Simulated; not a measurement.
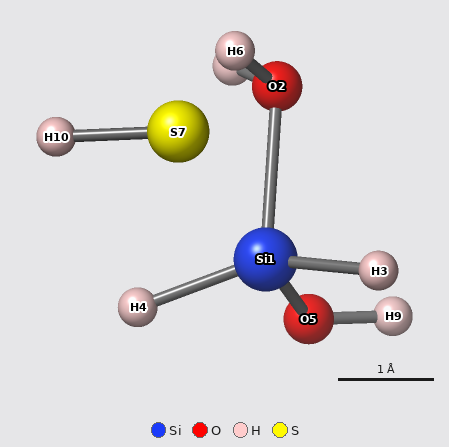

Figure 1. The structure as given in the input (ball-and-stick view, seen at a tilt; atoms are numbered from 1 in the order of the input). Bond lengths as drawn: H–O 0.95 to 1.04 Å, H–S 1.33 Å, H–Si 1.45 Å and O–Si 1.64 to 1.92 Å.

# Run report: SiH₆SO₂, geometry relaxation

SiH₆SO₂, computed with RKS PBE0-D4/def2-SVP.

The input holds or restrains some coordinates. Figures and captions count atoms from 1; the log counts them from 0 in places.

### The input
```yaml
crystal:
  periodic: [false, false, false]
  atoms:
    - {symbol: Si, position_ang: [-0.511500, 0.504800, -0.057600]}
    - {symbol: O, position_ang: [0.800600, -0.600300, 0.803700]}
    - {symbol: H, position_ang: [-0.016500, 1.836600, 0.244300]}
    - {symbol: H, position_ang: [-1.270400, -0.274400, -1.020100]}
    - {symbol: O, position_ang: [-1.662700, 0.232400, 1.081800]}
    - {symbol: H, position_ang: [1.455100, -0.556100, 0.001600]}
    - {symbol: S, position_ang: [1.379400, 0.387400, -1.658200]}
    - {symbol: H, position_ang: [0.522300, -1.492800, 1.035000]}
    - {symbol: H, position_ang: [-1.653900, 0.594500, 1.963600]}
    - {symbol: H, position_ang: [0.957600, -0.632000, -2.394100]}
basis:
  gaussian: {orbitals: def2-SVP}
hamiltonian: {xc: pbe0, dispersion: d4}
relax: {f_tol: 0.04, max_steps: 150, escape_saddle: false, constraints: [{distance: [0, 6]}, {distance: [1, 5]}, {distance: [0, 1]}, {distance: [5, 6]}]}
```

Hardware: 4 threads of Arm Neoverse V1, 23 GiB of memory available, shared host.

Run as:
```bash
dft run in.yaml --threads 4 --pin off --events-out ev --progress --plain --max-ram 9574MiB
```

### Output
```
Functional definition: PBE0
  name "PBE0"
  cite "Adamo & Barone, J. Chem. Phys. 110, 6158 (1999) doi:10.1063/1.478522"
  cite "Perdew, Burke & Ernzerhof, Phys. Rev. Lett. 77, 3865 (1996) doi:10.1103/PhysRevLett.77.3865"
  parent pbe
  parameter a = 0.25
  parameter kappa = 0.804
  parameter beta = 0.06672455060314922
  exchange = (1 - a)*pbe_x(kappa = kappa, mu = beta*pi^2/3) + a*exact_x
  correlation = pbe_c(beta = beta)
953 factors; integrals over basis functions are off by at most 4.3e-4 eV
mean field evaluation 1: about -22879.2133 eV, gradient 5.8e1 eV
mean field evaluation 2: about -22872.6720 eV, gradient 8.3e1 eV
mean field evaluation 4: about -22884.9131 eV, gradient 2.8e0 eV
mean field evaluation 8: about -22884.9254 eV, gradient 4.2e-2 eV
mean field -22884.92539594 eV, -841.0054963412 hartree, gradient 1.5e-5 eV, S^2 0.000000; 0 other end points of the search recorded, 0 dependent functions left out
the calculation of the forces begins
reference -22884.92541968 eV, -841.0054972137 hartree; 26, 26 occupied and 68, 68 virtual orbitals, 953 factors
relax step   1: F+E_penalty+E_count = -22885.09528379 eV  Δ(F+E_penalty+E_count) = +0.000e0 eV  max|allowed force component| = 1.020e0 eV/Å  Δτ_max = 0.0000 Å  (25 SCF iters, accepted)
  distance Si 0 - S 6 held at 2.480162 Å   reaction = +4.5236e-1 eV/Å
  distance O 1 - H 5 held at 1.036189 Å   reaction = -1.9079e-1 eV/Å
  distance Si 0 - O 1 held at 1.919555 Å   reaction = +5.6603e-1 eV/Å
  distance H 5 - S 6 held at 1.910722 Å   reaction = -2.6758e-1 eV/Å
these checks for a lower state are left out or cut short: starts, cluster_reference, orbital_swaps, neighbouring_geometries, increment
953 factors; integrals over basis functions are off by at most 5.1e-4 eV
mean field evaluation 16: about -22884.8177 eV, gradient 8.0e0 eV
mean field -22884.98423969 eV, -841.0076588091 hartree, gradient 2.1e-5 eV, S^2 0.000000; 0 other end points of the search recorded, 0 dependent functions left out
[... from here on the field's lines of each further geometry are left out, up to the last ...]
relax step   2: F+E_penalty+E_count = -22885.15439420 eV  Δ(F+E_penalty+E_count) = -5.911e-2 eV  max|allowed force component| = 6.656e-1 eV/Å  Δτ_max = 0.1842 Å  (28 SCF iters, accepted)
relax step   3: F+E_penalty+E_count = -22885.23553196 eV  Δ(F+E_penalty+E_count) = -8.114e-2 eV  max|allowed force component| = 4.080e-1 eV/Å  Δτ_max = 0.1326 Å  (25 SCF iters, accepted)
relax step   4: F+E_penalty+E_count = -22885.23703135 eV  Δ(F+E_penalty+E_count) = -1.499e-3 eV  max|allowed force component| = 1.172e0 eV/Å  Δτ_max = 0.1314 Å  (27 SCF iters, accepted)
relax step   5: F+E_penalty+E_count = -22885.27161968 eV  Δ(F+E_penalty+E_count) = -3.459e-2 eV  max|allowed force component| = 4.645e-1 eV/Å  Δτ_max = 0.0681 Å  (24 SCF iters, accepted)
relax step   6: F+E_penalty+E_count = -22885.28395110 eV  Δ(F+E_penalty+E_count) = -1.233e-2 eV  max|allowed force component| = 1.744e-1 eV/Å  Δτ_max = 0.1184 Å  (27 SCF iters, accepted)
relax step   7: F+E_penalty+E_count = -22885.28578049 eV  Δ(F+E_penalty+E_count) = -1.829e-3 eV  max|allowed force component| = 7.102e-2 eV/Å  Δτ_max = 0.0132 Å  (25 SCF iters, accepted)
relax step   8: F+E_penalty+E_count = -22885.28642113 eV  Δ(F+E_penalty+E_count) = -6.406e-4 eV  max|allowed force component| = 4.620e-2 eV/Å  Δτ_max = 0.0468 Å  (24 SCF iters, accepted)
the calculation of the forces begins
reference -22885.11727028 eV, -841.0125475933 hartree; 26, 26 occupied and 68, 68 virtual orbitals, 953 factors
relax step   9: F+E_penalty+E_count = -22885.28697602 eV  Δ(F+E_penalty+E_count) = -5.549e-4 eV  max|allowed force component| = 3.228e-2 eV/Å  Δτ_max = 0.0113 Å  (24 SCF iters, accepted)
  distance Si 0 - S 6 held at 2.480162 Å   reaction = +3.6478e-2 eV/Å
  distance O 1 - H 5 held at 1.036189 Å   reaction = -6.5455e-2 eV/Å
  distance Si 0 - O 1 held at 1.919555 Å   reaction = +1.1216e-1 eV/Å
  distance H 5 - S 6 held at 1.910722 Å   reaction = -1.5489e-1 eV/Å
953 factors; integrals over basis functions are off by at most 6.1e-4 eV
mean field evaluation 64: about -22879.4807 eV, gradient 5.7e1 eV
```

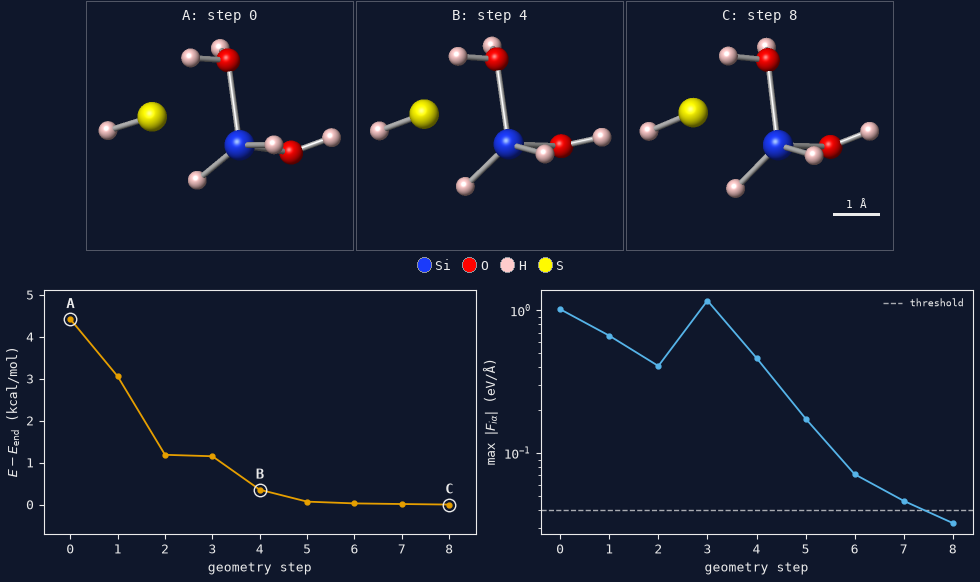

Figure 2. Frames of the restrained relaxation (ball-and-stick view, seen at a tilt) above the curves, on which the letters mark them (the first geometry is step 0 here and step 1 in the log).

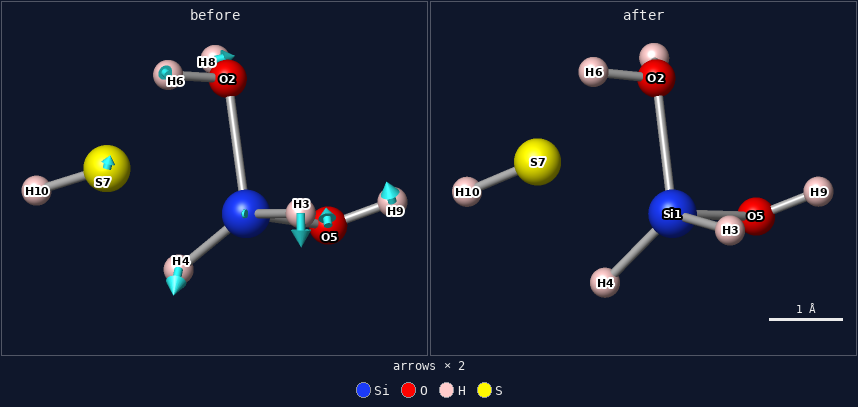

Figure 3. Before (left) and after (right) the restrained relaxation, at one scale (ball-and-stick view, seen at a tilt). The teal arrows give the displacements, magnified 2 times. The energy falls by 4.42 kcal/mol in 8 geometry steps. Largest force component: 1 eV/Å at the start, 0.032 eV/Å at the end. H3 moves most after the best rigid fit: 0.24 Å. Largest moves by element: H 0.24 Å, O 0.15 Å, S 0.10 Å, Si 0.04 Å. Among the contacts that change: Si1–O5 1.642 → 1.695 Å, Si1–H3 1.453 → 1.487 Å, Si1–H4 1.452 → 1.483 Å, S7–H10 1.326 → 1.351 Å. Among the angles that change: H3–Si1–H4 143.9° → 126.5°, Si1–O5–H9 124.9° → 115.3°, O2–Si1–H4 110.2° → 119.2°. (Atoms are counted from 1 in the order of the input.)

```
mean field -22885.11724675 eV, -841.0125467283 hartree, gradient 5.0e-5 eV, S^2 0.000000; 1 other end points of the search recorded, 0 dependent functions left out
the calculation of the forces begins
reference -22885.11727028 eV, -841.0125475933 hartree; 26, 26 occupied and 68, 68 virtual orbitals, 953 factors
Total energy: -22885.28699955 eV, -841.0187850290 hartree
Atom 0 at    -0.511593     0.469731    -0.080982 Å, force     0.106906    -0.071860     0.047118 eV/Å
Atom 1 at     0.795380    -0.619624     0.807735 Å, force    -0.103775     0.063070     0.002263 eV/Å
Atom 2 at    -0.216664     1.912042     0.125920 Å, force    -0.002322    -0.011871     0.001481 eV/Å
Atom 3 at    -1.314998    -0.116672    -1.180596 Å, force     0.001102     0.003588     0.002286 eV/Å
Atom 4 at    -1.611554     0.108984     1.157805 Å, force     0.004174    -0.003150    -0.032281 eV/Å
Atom 5 at     1.449845    -0.666030     0.005731 Å, force     0.047516    -0.084230     0.075969 eV/Å
Atom 6 at     1.450259     0.376574    -1.595467 Å, force    -0.039203     0.095258    -0.106683 eV/Å
Atom 7 at     0.483422    -1.461537     1.172615 Å, force    -0.013894     0.001827     0.006554 eV/Å
Atom 8 at    -1.478491     0.591255     1.979742 Å, force     0.005535     0.009304     0.002232 eV/Å
Atom 9 at     0.954396    -0.594623    -2.392502 Å, force    -0.006040    -0.001937     0.001061 eV/Å
Dipole moment:    -0.020167    -0.477072     0.546271 e Å
```

### Trajectory as extended XYZ (Å, eV, eV/Å), 9 frames, from step=1 to step=9
```
10
Properties=species:S:1:pos:R:3:forces:R:3 step=1 energy=-22885.09528
Si   -0.5115    0.5048   -0.0576    1.0733  -0.8047  -0.2517
O     0.8006   -0.6003    0.8037   -0.0664   0.3677   0.1795
H    -0.0165    1.8366    0.2443    0.0472   0.7271  -0.0806
H    -1.2704   -0.2744   -1.0201   -0.2467  -0.0248  -0.7888
O    -1.6627    0.2324    1.0818   -1.0204  -0.3827   0.7679
H     1.4551   -0.5561    0.0016    0.0247  -0.1657  -0.0812
S     1.3794    0.3874   -1.6582    0.3805   0.7757   0.2325
H     0.5223   -1.4928    1.0350   -0.0725  -0.2541   0.0383
H    -1.6539    0.5945    1.9636    0.1689   0.3086   0.3238
H     0.9576   -0.6320   -2.3941   -0.2887  -0.5472  -0.3396
10
Properties=species:S:1:pos:R:3:forces:R:3 step=2 energy=-22885.15439
Si   -0.5006    0.4362   -0.0779    0.7652   0.5281   0.2549
O     0.8234   -0.6284    0.8155   -0.3833  -0.0848  -0.0163
H    -0.0535    1.8299    0.1430   -0.3037   0.2209   0.0570
H    -1.2674   -0.2882   -1.1134    0.0533   0.0475  -0.1682
O    -1.6477    0.2160    1.1064   -0.5833  -0.4174   0.4821
H     1.4434   -0.6233   -0.0147    0.2482   0.0098  -0.0067
S     1.4580    0.4441   -1.5994   -0.3734  -0.4953  -0.3295
H     0.5414   -1.5138    1.0901   -0.0076  -0.0113   0.0434
H    -1.6272    0.6547    1.9627    0.2188   0.0882  -0.2046
H     0.8302   -0.5270   -2.3123    0.3659   0.1142  -0.1119
10
Properties=species:S:1:pos:R:3:forces:R:3 step=3 energy=-22885.23553
Si   -0.4950    0.4660   -0.0575    0.3727   0.1136  -0.0003
O     0.8204   -0.6232    0.8190   -0.2753   0.0144   0.0150
H    -0.1114    1.8814    0.1826   -0.0657   0.0485  -0.0833
H    -1.2498   -0.2346   -1.1232   -0.0458   0.0912  -0.0229
O    -1.6419    0.1983    1.1284   -0.4080  -0.3263   0.3597
H     1.4393   -0.6246   -0.0121    0.1994  -0.0476  -0.0222
S     1.4280    0.4036   -1.6225   -0.1361  -0.2764  -0.2837
H     0.5285   -1.5059    1.0936   -0.0293   0.0321   0.0296
H    -1.6268    0.6351    1.9857    0.2045   0.0819  -0.1733
H     0.9087   -0.5960   -2.3939    0.1837   0.2686   0.1813
10
Properties=species:S:1:pos:R:3:forces:R:3 step=4 energy=-22885.23703
Si   -0.5056    0.4632   -0.0317    0.1974  -0.4027  -0.4657
O     0.8195   -0.6509    0.7975   -0.1804   0.0837   0.1014
H    -0.1471    1.8898    0.1812   -0.1307   0.0032   0.0968
H    -1.2979   -0.1743   -1.1129    0.0583   0.0607  -0.0897
O    -1.6294    0.1135    1.1712    0.0111  -0.5983  -0.7339
H     1.4726   -0.6299   -0.0066    0.0258  -0.0491  -0.0117
S     1.4083    0.4100   -1.6082    0.0965   0.1037  -0.1189
H     0.5504   -1.5363    1.0853   -0.0597   0.0351   0.0488
H    -1.6052    0.7202    1.8878   -0.0046   0.7487   1.1723
H     0.9344   -0.6050   -2.3636   -0.0136   0.0150   0.0006
10
Properties=species:S:1:pos:R:3:forces:R:3 step=5 energy=-22885.27162
Si   -0.5115    0.4547   -0.0511    0.1126  -0.1522  -0.2002
O     0.8084   -0.6502    0.7986   -0.1337   0.0156   0.0006
H    -0.1992    1.8977    0.1628   -0.0672  -0.0890   0.0129
H    -1.2994   -0.1635   -1.1527    0.0461   0.0493   0.0753
O    -1.6134    0.1050    1.1832    0.0534   0.4645   0.4553
H     1.4589   -0.6515   -0.0079    0.0550  -0.0454   0.0512
S     1.4262    0.4068   -1.5985    0.0242   0.0583  -0.1287
H     0.5265   -1.5245    1.1095   -0.0499   0.0627   0.0431
H    -1.5553    0.7207    1.9342   -0.0358  -0.4135  -0.3377
H     0.9587   -0.5951   -2.3781   -0.0046   0.0497   0.0281
10
Properties=species:S:1:pos:R:3:forces:R:3 step=6 energy=-22885.28395
Si   -0.5160    0.4638   -0.0742    0.1351  -0.0749  -0.0085
O     0.7966   -0.6311    0.7992   -0.1970  -0.0001   0.0298
H    -0.2093    1.9033    0.1441   -0.0218  -0.0195  -0.0281
H    -1.3032   -0.1514   -1.1742    0.0040   0.0465   0.0634
O    -1.6225    0.1241    1.1620    0.0608   0.0804   0.1742
H     1.4392   -0.6708   -0.0127    0.0976  -0.0397   0.0783
S     1.4412    0.3987   -1.5961   -0.0270   0.0235  -0.1212
H     0.4952   -1.4777    1.1655   -0.0067   0.0560  -0.0188
H    -1.4886    0.6313    1.9738   -0.0400  -0.1129  -0.1744
H     0.9674   -0.5900   -2.3875   -0.0050   0.0408   0.0053
10
Properties=species:S:1:pos:R:3:forces:R:3 step=7 energy=-22885.28578
Si   -0.5165    0.4626   -0.0772    0.1258  -0.0938   0.0296
O     0.7928   -0.6337    0.7995   -0.1691   0.0330   0.0295
H    -0.2198    1.9042    0.1361   -0.0126  -0.0095  -0.0164
H    -1.3114   -0.1423   -1.1756    0.0099   0.0262   0.0343
O    -1.6152    0.1154    1.1665    0.0544   0.0659   0.0558
H     1.4467   -0.6672   -0.0036    0.0635  -0.0881   0.0731
S     1.4459    0.3943   -1.5923   -0.0381   0.0670  -0.1081
H     0.4878   -1.4789    1.1661    0.0114   0.0584  -0.0280
H    -1.4763    0.6317    1.9693   -0.0397  -0.0710  -0.0692
H     0.9661   -0.5860   -2.3888   -0.0055   0.0118  -0.0006
10
Properties=species:S:1:pos:R:3:forces:R:3 step=8 energy=-22885.28642
Si   -0.5126    0.4691   -0.0789    0.1601  -0.0474  -0.0478
O     0.7946   -0.6231    0.8061   -0.1528   0.0821   0.0429
H    -0.2216    1.9136    0.1180    0.0036  -0.0145   0.0195
H    -1.3120   -0.1219   -1.1774   -0.0114  -0.0038  -0.0154
O    -1.6148    0.1148    1.1555    0.0007  -0.0271   0.0457
H     1.4483   -0.6733    0.0037    0.0471  -0.0807   0.0614
S     1.4512    0.3791   -1.5910   -0.0333   0.0747  -0.1293
H     0.4784   -1.4593    1.1804    0.0024  -0.0096  -0.0039
H    -1.4680    0.5872    1.9810   -0.0163   0.0132   0.0095
H     0.9568   -0.5863   -2.3974   -0.0001   0.0131   0.0175
10
Properties=species:S:1:pos:R:3:forces:R:3 step=9 energy=-22885.28698
Si   -0.5116    0.4697   -0.0810    0.1069  -0.0719   0.0471
O     0.7954   -0.6196    0.8077   -0.1038   0.0631   0.0023
H    -0.2167    1.9120    0.1259   -0.0023  -0.0119   0.0015
H    -1.3150   -0.1167   -1.1806    0.0011   0.0036   0.0023
O    -1.6116    0.1090    1.1578    0.0042  -0.0032  -0.0323
H     1.4498   -0.6660    0.0057    0.0475  -0.0842   0.0760
S     1.4503    0.3766   -1.5955   -0.0392   0.0953  -0.1067
H     0.4834   -1.4615    1.1726   -0.0139   0.0018   0.0066
H    -1.4785    0.5913    1.9797    0.0055   0.0093   0.0022
H     0.9544   -0.5946   -2.3925   -0.0060  -0.0019   0.0011
```

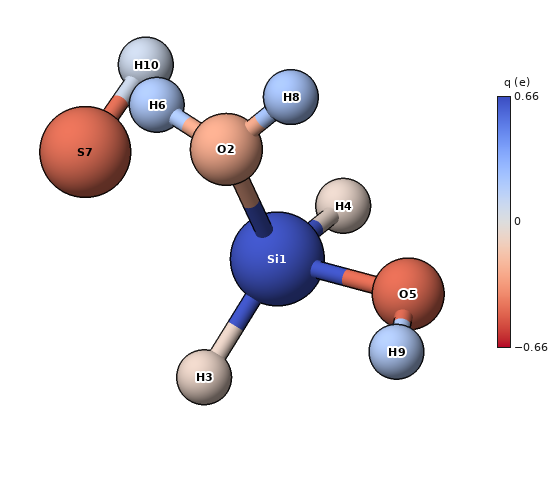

Figure 4. Mulliken charges, as the colour of each atom (ball-and-stick view, seen at a tilt; atoms are numbered from 1 in the order of the input; Mulliken charges depend strongly on the basis). By element: Si +0.62, O −0.45 to −0.26, H −0.07 to +0.22 and S −0.45 e.

### Results in brief

| quantity | value |
| --- | --- |
| outcome | converged under the restraints of the input |
| total energy | −22885.2870 eV |
| mean-field energy | −22885.1173 eV |
| dispersion energy | −0.1697 eV |
| SCF solution under orbital rotations | stable |
| largest force (length of the vector) at the end, held atoms and coordinates included | 0.148 eV/Å |
| dipole moment | 3.48 D |
| wall time | 13 s (CPU time 44 s) |
| peak memory | 0.2 GiB |
